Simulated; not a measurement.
# N2: geometry relaxation

N2, computed with RKS PBE0-D4/def2-TZVP.

Figures and captions count atoms from 1; the log counts them from 0 in places.

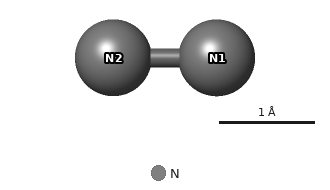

**Figure 1.** The structure as given in the input (ball-and-stick view, seen on its broad side; atoms are numbered from 1 in the order of the input).

**Input**
```yaml
crystal:
  periodic: [false, false, false]
  atoms:
    - {symbol: N, position_ang: [0.118013, -0.111800, -2.253776]}
    - {symbol: N, position_ang: [0.583940, -0.643063, -3.081854]}
basis:
  gaussian: {orbitals: def2-TZVP}
hamiltonian: {xc: pbe0, dispersion: d4}
relax: {f_tol: 0.005, max_steps: 200}
```

Run on 4 threads of Intel Xeon, 31 GiB of memory available, shared host.

Command:
```bash
dft run in.yaml --threads 4 --pin off --events-out ev --progress --plain --max-ram 9574MiB
```

**The program's output**
```
Functional definition: PBE0
  name "PBE0"
  cite "Adamo & Barone, J. Chem. Phys. 110, 6158 (1999) doi:10.1063/1.478522"
  cite "Perdew, Burke & Ernzerhof, Phys. Rev. Lett. 77, 3865 (1996) doi:10.1103/PhysRevLett.77.3865"
  parent pbe
  parameter a = 0.25
  parameter kappa = 0.804
  parameter beta = 0.06672455060314922
  exchange = (1 - a)*pbe_x(kappa = kappa, mu = beta*pi^2/3) + a*exact_x
  correlation = pbe_c(beta = beta)
310 factors; their error is unknown
mean field evaluation 1: about -2977.2060 eV, gradient 2.3e1 eV
mean field evaluation 2: about -2977.7415 eV, gradient 1.5e1 eV
mean field evaluation 4: about -2978.1694 eV, gradient 6.8e-2 eV
mean field evaluation 8: about -2978.1853 eV, gradient 3.4e-3 eV
mean field -2978.18534459 eV, -109.4462927273 hartree, gradient 3.9e-6 eV, S^2 0.000000; 0 other end points of the search recorded, 0 dependent functions left out
the calculation of the forces begins
reference -2978.18536031 eV, -109.4462933049 hartree; 7, 7 occupied and 55, 55 virtual orbitals, 310 factors
relax step   1: F+E_penalty+E_count = -2978.19333386 eV  Δ(F+E_penalty+E_count) = +0.000e0 eV  max|allowed force component| = 1.071e-1 eV/Å  Δτ_max = 0.0000 Å  (22 SCF iters, accepted)
these checks for a lower state are left out or cut short: starts, cluster_reference, orbital_swaps, neighbouring_geometries, increment
310 factors; their error is unknown
mean field evaluation 16: about -2978.1853 eV, gradient 2.5e-1 eV
mean field -2978.18540456 eV, -109.4462949310 hartree, gradient 4.7e-6 eV, S^2 0.000000; 0 other end points of the search recorded, 0 dependent functions left out
the calculation of the forces begins
reference -2978.18542028 eV, -109.4462955088 hartree; 7, 7 occupied and 55, 55 virtual orbitals, 310 factors
relax step   2: F+E_penalty+E_count = -2978.19339381 eV  Δ(F+E_penalty+E_count) = -5.994e-5 eV  max|allowed force component| = 1.997e-2 eV/Å  Δτ_max = 0.0005 Å  (28 SCF iters, accepted)
these checks for a lower state are left out or cut short: starts, cluster_reference, orbital_swaps, neighbouring_geometries, increment
310 factors; their error is unknown
mean field -2978.18540673 eV, -109.4462950107 hartree, gradient 4.7e-6 eV, S^2 0.000000; 0 other end points of the search recorded, 0 dependent functions left out
the calculation of the forces begins
reference -2978.18542245 eV, -109.4462955884 hartree; 7, 7 occupied and 55, 55 virtual orbitals, 310 factors
relax step   3: F+E_penalty+E_count = -2978.19339598 eV  Δ(F+E_penalty+E_count) = -2.171e-6 eV  max|allowed force component| = 3.977e-5 eV/Å  Δτ_max = 0.0001 Å  (28 SCF iters, accepted)
310 factors; their error is unknown
mean field evaluation 32: about -2978.1853 eV, gradient 2.5e-1 eV
```

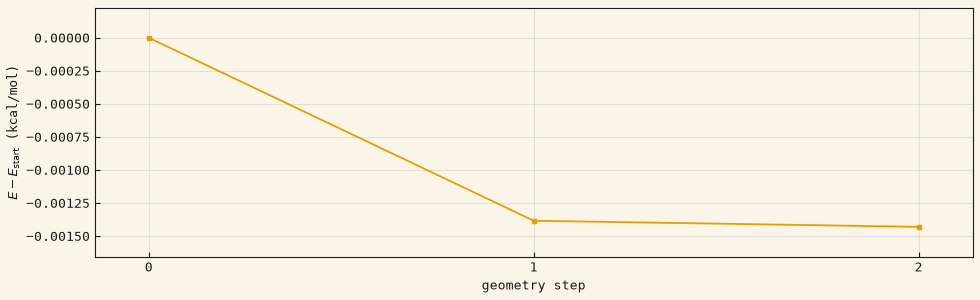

**Figure 2.** Progress of the relaxation, step by step (the first geometry is step 0 here and step 1 in the log). The energy falls by next to nothing (0.0 kcal/mol) in 2 geometry steps. The largest force component goes from 0.11 to under 0.0001 eV/Å. The atoms keep their places after the best rigid fit (all moves are under 0.005 Å).

```
mean field -2978.18540673 eV, -109.4462950107 hartree, gradient 4.7e-6 eV, S^2 0.000000; 1 other end points of the search recorded, 0 dependent functions left out
the calculation of the forces begins
reference -2978.18542245 eV, -109.4462955884 hartree; 7, 7 occupied and 55, 55 virtual orbitals, 310 factors
Total energy: -2978.19341170 eV, -109.4465891880 hartree
Atom 0 at     0.117824    -0.111584    -2.253440 Å, force     0.000022    -0.000026    -0.000040 eV/Å
Atom 1 at     0.584129    -0.643279    -3.082190 Å, force    -0.000022     0.000026     0.000040 eV/Å
Dipole moment:    -0.000000     0.000000     0.000000 e Å
```

**Trajectory as extended XYZ (Å, eV, eV/Å), 3 frames, from step=1 to step=3**
```
2
Properties=species:S:1:pos:R:3:forces:R:3 step=1 energy=-2978.19333
N     0.1180   -0.1118   -2.2538   -0.0603   0.0687   0.1071
N     0.5839   -0.6431   -3.0819    0.0603  -0.0687  -0.1071
2
Properties=species:S:1:pos:R:3:forces:R:3 step=2 energy=-2978.19339
N     0.1178   -0.1115   -2.2534    0.0112  -0.0128  -0.0200
N     0.5842   -0.6433   -3.0823   -0.0112   0.0128   0.0200
2
Properties=species:S:1:pos:R:3:forces:R:3 step=3 energy=-2978.19340
N     0.1178   -0.1116   -2.2534    0.0000   0.0000   0.0000
N     0.5841   -0.6433   -3.0822    0.0000   0.0000   0.0000
```

**Results in brief**

| quantity | value |
| --- | --- |
| outcome | converged |
| total energy | −2978.1934 eV |
| mean-field energy | −2978.1854 eV |
| dispersion energy | −0.0080 eV |
| SCF solution under orbital rotations | stable |
| largest force (length of the vector) at the end | under 0.001 eV/Å |
| dipole moment | 0.00 D |
| peak memory | 0.44 GiB |

Time and hardware: the PBE0-D4/def2-TZVP relaxation behind this (2 atoms in its input) took 0.4 s (wall time) on 4 threads of Intel Xeon 6975P-C. The machine was shared with other jobs. The program was a development build.
